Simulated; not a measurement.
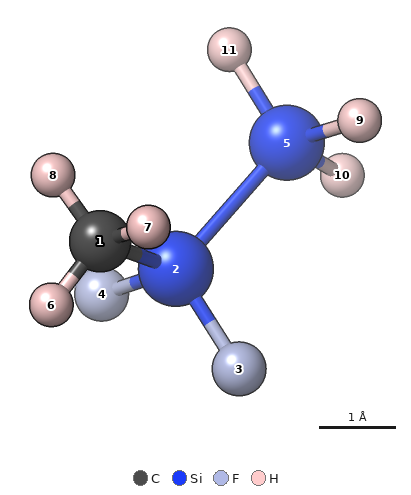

The structure as given in the input (ball-and-stick view, seen at a tilt; atoms are numbered from 1 in the order of the input).

**CH6F2Si2: molecular dynamics (part 1 of 2)**

- system: CH6F2Si2, SMILES C[Si](F)(F)[SiH3]
- method: RKS BLYP-d3bjatm/def2-SVP

The geometry comes from this level: PBE0-D4/def2-TZVP. Figures and captions count atoms from 1; the log counts them from 0 in places.

The program's output:
```
Functional definition: BLYP
  name "BLYP"
  cite "Becke, Phys. Rev. A 38, 3098 (1988) doi:10.1103/PhysRevA.38.3098"
  cite "Lee, Yang & Parr, Phys. Rev. B 37, 785 (1988) doi:10.1103/PhysRevB.37.785"
  parameter beta = 0.0042
  parameter a = 0.04918
  parameter b = 0.132
  parameter c = 0.2533
  parameter d = 0.349
  exchange = b88_x(beta = beta)
  correlation = lyp_c(a = a, b = b, c = c, d = d)
1194 factors; their error is unknown
mean field evaluation 1: about -22305.5736 eV, gradient 6.9e1 eV
mean field evaluation 2: about -22290.7693 eV, gradient 1.1e2 eV
mean field evaluation 4: about -22315.4147 eV, gradient 7.2e0 eV
mean field evaluation 8: about -22315.5271 eV, gradient 3.9e-2 eV
mean field evaluation 16: about -22315.4356 eV, gradient 8.3e-5 eV
mean field -22315.43559418 eV, -820.0771321405 hartree, gradient 1.6e-5 eV, S^2 0.000000; 0 other end points of the search recorded, 0 dependent functions left out
the calculation of the forces begins
reference -22315.43594716 eV, -820.0771451123 hartree; 29, 29 occupied and 79, 79 virtual orbitals, 1194 factors
md step     0: t =     0.00 fs  T =   454.5 K  F+E_penalty+E_count = -22315.93065676 eV  E_kin = 0.646300 eV  (28 SCF iters)
these checks for a lower state are left out or cut short: starts, cluster_reference, orbital_swaps, neighbouring_geometries, increment
1194 factors; their error is unknown
mean field -22315.43342638 eV, -820.0770524755 hartree, gradient 1.9e-5 eV, S^2 0.000000; 0 other end points of the search recorded, 0 dependent functions left out
the calculation of the forces begins
reference -22315.43378018 eV, -820.0770654774 hartree; 29, 29 occupied and 79, 79 virtual orbitals, 1194 factors
md step     1: t =     1.00 fs  T =   417.0 K  F+E_penalty+E_count = -22315.92819475 eV  E_kin = 0.592916 eV  (29 SCF iters, 3 dispersion substeps)
[... from here on the SCF iterations and repeated set-up lines of each step are left out, up to the last step ...]
md step     2: t =     2.00 fs  T =   373.8 K  F+E_penalty+E_count = -22315.87265473 eV  E_kin = 0.531468 eV  (30 SCF iters, 3 dispersion substeps)
md step     3: t =     3.00 fs  T =   314.9 K  F+E_penalty+E_count = -22315.80952620 eV  E_kin = 0.447784 eV  (30 SCF iters, 3 dispersion substeps)
md step     4: t =     4.00 fs  T =   298.0 K  F+E_penalty+E_count = -22315.77277918 eV  E_kin = 0.423734 eV  (30 SCF iters, 3 dispersion substeps)
md step     5: t =     5.00 fs  T =   338.1 K  F+E_penalty+E_count = -22315.78059862 eV  E_kin = 0.480793 eV  (30 SCF iters, 3 dispersion substeps)
md step     6: t =     6.00 fs  T =   374.3 K  F+E_penalty+E_count = -22315.80986328 eV  E_kin = 0.532175 eV  (30 SCF iters, 3 dispersion substeps)
md step     7: t =     7.00 fs  T =   383.2 K  F+E_penalty+E_count = -22315.81262580 eV  E_kin = 0.544844 eV  (30 SCF iters, 3 dispersion substeps)
md step     8: t =     8.00 fs  T =   370.3 K  F+E_penalty+E_count = -22315.76976243 eV  E_kin = 0.526491 eV  (30 SCF iters, 3 dispersion substeps)
md step     9: t =     9.00 fs  T =   352.4 K  F+E_penalty+E_count = -22315.73068228 eV  E_kin = 0.501040 eV  (30 SCF iters, 3 dispersion substeps)
md step    10: t =    10.00 fs  T =   339.9 K  F+E_penalty+E_count = -22315.74199250 eV  E_kin = 0.483299 eV  (30 SCF iters, 3 dispersion substeps)
md step    11: t =    11.00 fs  T =   352.9 K  F+E_penalty+E_count = -22315.75676331 eV  E_kin = 0.501805 eV  (30 SCF iters, 3 dispersion substeps)
md step    12: t =    12.00 fs  T =   316.0 K  F+E_penalty+E_count = -22315.72724134 eV  E_kin = 0.449322 eV  (30 SCF iters, 3 dispersion substeps)
md step    13: t =    13.00 fs  T =   265.1 K  F+E_penalty+E_count = -22315.67297533 eV  E_kin = 0.376933 eV  (30 SCF iters, 3 dispersion substeps)
md step    14: t =    14.00 fs  T =   212.5 K  F+E_penalty+E_count = -22315.64399993 eV  E_kin = 0.302141 eV  (30 SCF iters, 3 dispersion substeps)
md step    15: t =    15.00 fs  T =   249.7 K  F+E_penalty+E_count = -22315.66066528 eV  E_kin = 0.355005 eV  (31 SCF iters, 3 dispersion substeps)
md step    16: t =    16.00 fs  T =   257.4 K  F+E_penalty+E_count = -22315.70337710 eV  E_kin = 0.365931 eV  (30 SCF iters, 3 dispersion substeps)
md step    17: t =    17.00 fs  T =   291.6 K  F+E_penalty+E_count = -22315.74094155 eV  E_kin = 0.414561 eV  (30 SCF iters, 3 dispersion substeps)
md step    18: t =    18.00 fs  T =   277.4 K  F+E_penalty+E_count = -22315.73896526 eV  E_kin = 0.394393 eV  (29 SCF iters, 3 dispersion substeps)
md step    19: t =    19.00 fs  T =   229.4 K  F+E_penalty+E_count = -22315.68785496 eV  E_kin = 0.326142 eV  (30 SCF iters, 3 dispersion substeps)
md step    20: t =    20.00 fs  T =   227.2 K  F+E_penalty+E_count = -22315.65239858 eV  E_kin = 0.322991 eV  (29 SCF iters, 3 dispersion substeps)
md step    21: t =    21.00 fs  T =   260.3 K  F+E_penalty+E_count = -22315.67700489 eV  E_kin = 0.370129 eV  (30 SCF iters, 3 dispersion substeps)
md step    22: t =    22.00 fs  T =   282.5 K  F+E_penalty+E_count = -22315.73674357 eV  E_kin = 0.401697 eV  (29 SCF iters, 3 dispersion substeps)
md step    23: t =    23.00 fs  T =   298.9 K  F+E_penalty+E_count = -22315.78050883 eV  E_kin = 0.424931 eV  (30 SCF iters, 3 dispersion substeps)
md step    24: t =    24.00 fs  T =   285.1 K  F+E_penalty+E_count = -22315.77688727 eV  E_kin = 0.405383 eV  (30 SCF iters, 3 dispersion substeps)
md step    25: t =    25.00 fs  T =   256.8 K  F+E_penalty+E_count = -22315.74285457 eV  E_kin = 0.365101 eV  (30 SCF iters, 3 dispersion substeps)
md step    26: t =    26.00 fs  T =   204.6 K  F+E_penalty+E_count = -22315.70622397 eV  E_kin = 0.290884 eV  (30 SCF iters, 3 dispersion substeps)
md step    27: t =    27.00 fs  T =   207.2 K  F+E_penalty+E_count = -22315.68668729 eV  E_kin = 0.294585 eV  (30 SCF iters, 3 dispersion substeps)
md step    28: t =    28.00 fs  T =   215.1 K  F+E_penalty+E_count = -22315.69754253 eV  E_kin = 0.305786 eV  (29 SCF iters, 3 dispersion substeps)
md step    29: t =    29.00 fs  T =   212.7 K  F+E_penalty+E_count = -22315.71204811 eV  E_kin = 0.302458 eV  (30 SCF iters, 3 dispersion substeps)
md step    30: t =    30.00 fs  T =   202.5 K  F+E_penalty+E_count = -22315.68158748 eV  E_kin = 0.287908 eV  (30 SCF iters, 3 dispersion substeps)
md step    31: t =    31.00 fs  T =   172.9 K  F+E_penalty+E_count = -22315.62693296 eV  E_kin = 0.245856 eV  (30 SCF iters, 3 dispersion substeps)
md step    32: t =    32.00 fs  T =   186.6 K  F+E_penalty+E_count = -22315.61667502 eV  E_kin = 0.265252 eV  (30 SCF iters, 3 dispersion substeps)
md step    33: t =    33.00 fs  T =   190.2 K  F+E_penalty+E_count = -22315.66996145 eV  E_kin = 0.270490 eV  (30 SCF iters, 3 dispersion substeps)
md step    34: t =    34.00 fs  T =   234.4 K  F+E_penalty+E_count = -22315.71845776 eV  E_kin = 0.333247 eV  (30 SCF iters, 3 dispersion substeps)
md step    35: t =    35.00 fs  T =   235.5 K  F+E_penalty+E_count = -22315.70901297 eV  E_kin = 0.334884 eV  (30 SCF iters, 3 dispersion substeps)
md step    36: t =    36.00 fs  T =   205.2 K  F+E_penalty+E_count = -22315.65240564 eV  E_kin = 0.291733 eV  (30 SCF iters, 3 dispersion substeps)
md step    37: t =    37.00 fs  T =   160.1 K  F+E_penalty+E_count = -22315.61176378 eV  E_kin = 0.227702 eV  (30 SCF iters, 3 dispersion substeps)
md step    38: t =    38.00 fs  T =   175.2 K  F+E_penalty+E_count = -22315.63554866 eV  E_kin = 0.249155 eV  (29 SCF iters, 3 dispersion substeps)
md step    39: t =    39.00 fs  T =   219.4 K  F+E_penalty+E_count = -22315.71512366 eV  E_kin = 0.311992 eV  (30 SCF iters, 3 dispersion substeps)
md step    40: t =    40.00 fs  T =   264.2 K  F+E_penalty+E_count = -22315.79524232 eV  E_kin = 0.375681 eV  (30 SCF iters, 3 dispersion substeps)
md step    41: t =    41.00 fs  T =   269.9 K  F+E_penalty+E_count = -22315.82404086 eV  E_kin = 0.383708 eV  (30 SCF iters, 3 dispersion substeps)
md step    42: t =    42.00 fs  T =   271.8 K  F+E_penalty+E_count = -22315.80498145 eV  E_kin = 0.386454 eV  (30 SCF iters, 3 dispersion substeps)
md step    43: t =    43.00 fs  T =   222.7 K  F+E_penalty+E_count = -22315.79468527 eV  E_kin = 0.316623 eV  (30 SCF iters, 3 dispersion substeps)
md step    44: t =    44.00 fs  T =   205.2 K  F+E_penalty+E_count = -22315.82370470 eV  E_kin = 0.291835 eV  (30 SCF iters, 3 dispersion substeps)
md step    45: t =    45.00 fs  T =   267.9 K  F+E_penalty+E_count = -22315.85350668 eV  E_kin = 0.380899 eV  (30 SCF iters, 3 dispersion substeps)
md step    46: t =    46.00 fs  T =   267.4 K  F+E_penalty+E_count = -22315.83906318 eV  E_kin = 0.380216 eV  (29 SCF iters, 3 dispersion substeps)
md step    47: t =    47.00 fs  T =   210.3 K  F+E_penalty+E_count = -22315.78330185 eV  E_kin = 0.298946 eV  (31 SCF iters, 3 dispersion substeps)
md step    48: t =    48.00 fs  T =   179.5 K  F+E_penalty+E_count = -22315.72392298 eV  E_kin = 0.255244 eV  (31 SCF iters, 3 dispersion substeps)
md step    49: t =    49.00 fs  T =   186.1 K  F+E_penalty+E_count = -22315.69466070 eV  E_kin = 0.264569 eV  (31 SCF iters, 3 dispersion substeps)
these checks for a lower state are left out or cut short: starts, cluster_reference, orbital_swaps, neighbouring_geometries, increment
1194 factors; their error is unknown
mean field -22315.20259181 eV, -820.0685694616 hartree, gradient 2.4e-5 eV, S^2 0.000000; 0 other end points of the search recorded, 0 dependent functions left out
the calculation of the forces begins
reference -22315.20294610 eV, -820.0685824813 hartree; 29, 29 occupied and 79, 79 virtual orbitals, 1194 factors
1194 factors; their error is unknown
mean field evaluation 416: about -22315.2987 eV, gradient 3.6e-1 eV
mean field -22315.20259181 eV, -820.0685694616 hartree, gradient 2.4e-5 eV, S^2 0.000000; 1 other end points of the search recorded, 0 dependent functions left out
the calculation of the forces begins
reference -22315.20294610 eV, -820.0685824813 hartree; 29, 29 occupied and 79, 79 virtual orbitals, 1194 factors
md step    50: t =    50.00 fs  T =   180.6 K  F+E_penalty+E_count = -22315.69060495 eV  E_kin = 0.256757 eV  (28 SCF iters, 3 dispersion substeps)
```

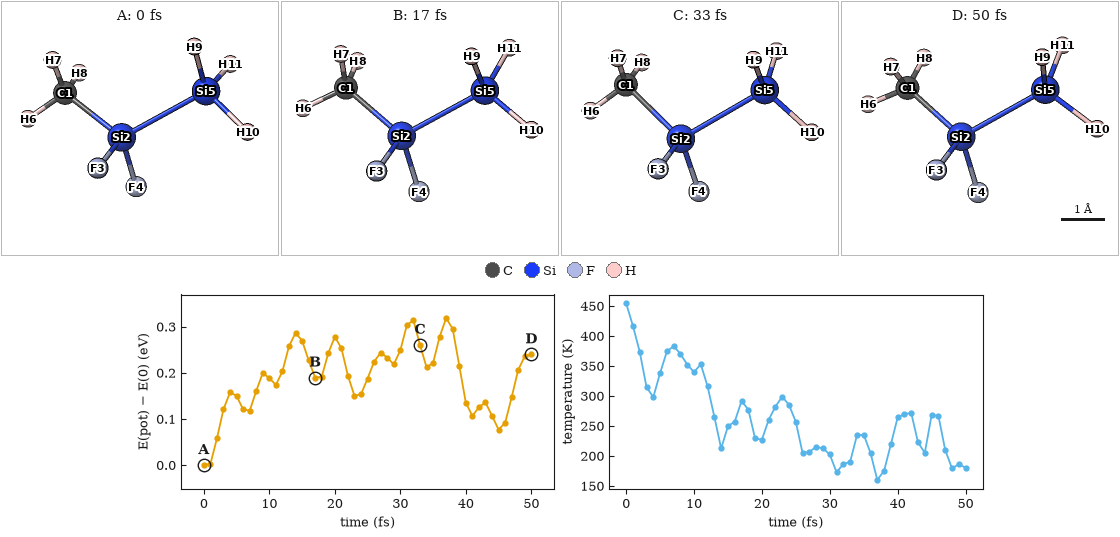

Frames of the molecular dynamics (ball-and-stick, seen at a tilt) above the curves, on which the letters mark them. The trajectory kept here has 51 frames over 50 fs. The temperature starts at 455 K, ranges from 160 to 455 K and averages 216 K over the second half. The potential energy ends 0.240 eV above its first value. After an unweighted best fit of the last frame on the first, the root-mean-square displacement is 0.26 Å, and F4 has moved furthest (0.43 Å).

```
Total energy: -22315.69095924 eV, -820.0865166333 hartree
Atom 0 at    -0.943850    -1.235567     0.792116 Å, force    -1.238131    -1.332360     0.902385 eV/Å
Atom 1 at     0.490728    -0.635289    -0.177979 Å, force     1.841888    -0.600886    -1.060445 eV/Å
Atom 2 at     1.910232    -1.044513     0.606732 Å, force    -0.840738     0.310457    -0.151174 eV/Å
Atom 3 at     0.763022    -1.348737    -1.672824 Å, force    -0.595074     0.430257     0.850291 eV/Å
Atom 4 at     0.436603     1.693309    -0.481573 Å, force     0.624811     1.366008    -0.037466 eV/Å
Atom 5 at    -1.205564    -2.348101     0.836981 Å, force     0.803934     0.727845    -0.208728 eV/Å
Atom 6 at    -0.675041    -0.958575     1.863709 Å, force    -0.588396     0.066900    -0.708476 eV/Å
Atom 7 at    -1.933302    -0.820866     0.448847 Å, force     0.606561     0.375614     0.388688 eV/Å
Atom 8 at     0.860261     2.499377     0.768872 Å, force    -0.209039    -0.579394    -0.331553 eV/Å
Atom 9 at     1.409961     2.235640    -1.562120 Å, force    -0.485592    -0.513719     0.394733 eV/Å
Atom 10 at    -0.943878     2.215914    -0.812712 Å, force     0.079775    -0.250722    -0.038254 eV/Å
Dipole moment:    -0.497399     0.022472     0.241615 e Å
```

Trajectory as extended XYZ (Å, eV, eV/Å), 19 of the 51 frames kept, from step=0 to step=50:
```
11
Properties=species:S:1:pos:R:3:forces:R:3 step=0 time_fs=0.0 energy=-22315.93066 temperature=454.5
C    -1.0409   -1.2827    0.6214    0.0517   0.0893  -0.0328
Si    0.4771   -0.5982   -0.1782   -0.9626   1.0676   0.3801
F     1.7520   -1.0675    0.6629    1.2993  -0.4412   0.8767
F     0.6348   -1.2607   -1.6236    0.1428  -0.6412  -1.4900
Si    0.5687    1.7321   -0.4199   -0.0323  -0.1440   0.0280
H    -0.9769   -2.3724    0.6814    0.0245  -0.5413   0.0335
H    -1.1570   -0.8889    1.6338   -0.0778   0.1871   0.5080
H    -1.9329   -1.0219    0.0470   -0.4588   0.1218  -0.2715
H     0.4800    2.3756    0.9184   -0.0115   0.1269   0.2185
H     1.8395    2.1354   -1.0757    0.2115   0.0784  -0.1101
H    -0.5791    2.1926   -1.2467   -0.1870   0.0965  -0.1403
11
Properties=species:S:1:pos:R:3:forces:R:3 step=3 time_fs=3.0 energy=-22315.80953 temperature=314.9
C    -1.0461   -1.2760    0.6387    0.3203   0.2075   1.8363
Si    0.4668   -0.5926   -0.1860   -0.2358   0.3644   1.0303
F     1.7733   -1.0791    0.6496    0.5047  -0.0400   0.4347
F     0.6512   -1.2556   -1.6203    0.1106  -0.7242  -1.7729
Si    0.5571    1.7195   -0.4175   -0.3474   1.0194  -0.4056
H    -1.0147   -2.3937    0.7416    0.1180   0.4518   0.0740
H    -1.0760   -0.7819    1.7156   -0.3107  -0.8699  -1.7267
H    -1.9273   -1.0334    0.0368   -0.5243   0.2793   0.0391
H     0.5196    2.3454    0.9581    0.0083  -0.0540  -0.1310
H     1.8275    2.1796   -1.1189   -0.2607  -0.1905   0.1752
H    -0.6449    2.3074   -1.2240    0.6170  -0.4436   0.4467
11
Properties=species:S:1:pos:R:3:forces:R:3 step=6 time_fs=6.0 energy=-22315.80986 temperature=374.3
C    -1.0519   -1.2673    0.6660   -0.1053  -0.0397   0.1799
Si    0.4579   -0.5873   -0.1913    0.4005  -0.4970   1.0382
F     1.7962   -1.0880    0.6410   -0.2233   0.2988   0.0548
F     0.6725   -1.2545   -1.6307   -0.0056  -0.5405  -1.4141
Si    0.5419    1.7077   -0.4171   -0.1952   1.6310  -0.5889
H    -1.0407   -2.3849    0.8101    0.1853   0.5909  -0.0027
H    -1.0257   -0.7460    1.6745   -0.5637  -0.4363  -0.6229
H    -1.9576   -1.0293    0.0411    0.2566   0.1186   0.6284
H     0.5620    2.3192    0.9585   -0.0139  -0.0604   0.0086
H     1.7989    2.2203   -1.1405   -0.4035  -0.3846   0.2564
H    -0.6644    2.3899   -1.1664    0.6681  -0.6808   0.4622
11
Properties=species:S:1:pos:R:3:forces:R:3 step=8 time_fs=8.0 energy=-22315.76976 temperature=370.3
C    -1.0533   -1.2616    0.6858   -0.4607  -0.2790  -2.2212
Si    0.4506   -0.5858   -0.1912    0.8816  -1.0137   0.7044
F     1.8116   -1.0939    0.6376   -0.6690   0.4822  -0.1569
F     0.6865   -1.2565   -1.6419   -0.1201  -0.3186  -0.9372
Si    0.5334    1.7028   -0.4193    0.1028   1.6253  -0.3401
H    -1.0467   -2.3473    0.8699    0.1645  -0.1736  -0.0244
H    -1.0016   -0.7422    1.6072   -0.5130   0.8133   1.7075
H    -1.9822   -1.0067    0.0744    0.6475  -0.0684   0.7600
H     0.5932    2.3069    0.9533   -0.0072  -0.0671   0.1218
H     1.7628    2.2398   -1.1555   -0.2645  -0.4293   0.1931
H    -0.6434    2.4185   -1.1035    0.2382  -0.5710   0.1929
11
Properties=species:S:1:pos:R:3:forces:R:3 step=11 time_fs=11.0 energy=-22315.75676 temperature=352.9
C    -1.0567   -1.2534    0.7011   -0.0089   0.8231  -0.7382
Si    0.4417   -0.5875   -0.1856    1.5495  -1.4638   0.0846
F     1.8323   -1.1056    0.6356   -1.2039   0.6655  -0.3918
F     0.7068   -1.2637   -1.6616   -0.3338   0.0508  -0.0686
Si    0.5206    1.7009   -0.4233    0.8036   0.7950   0.5526
H    -1.0435   -2.3073    0.9519    0.0527  -0.7990  -0.0440
H    -1.0103   -0.6954    1.6327   -0.2802   0.3647   0.8232
H    -1.9904   -0.9645    0.1648    0.1335  -0.1653   0.1469
H     0.6498    2.2949    0.9430    0.0034  -0.0717   0.2673
H     1.6899    2.2417   -1.1704    0.3046  -0.2755  -0.1638
H    -0.5997    2.4165   -1.0010   -1.0206   0.0760  -0.4683
```

The run behind this (11 atoms in its input) took 54 s of wall time on 4 threads of Arm Neoverse V1. The command was `dft run in.yaml --threads 4 --pin off --events-out ev --progress --plain --max-ram 10444MiB`. The host was shared with other jobs. The program was a development build.
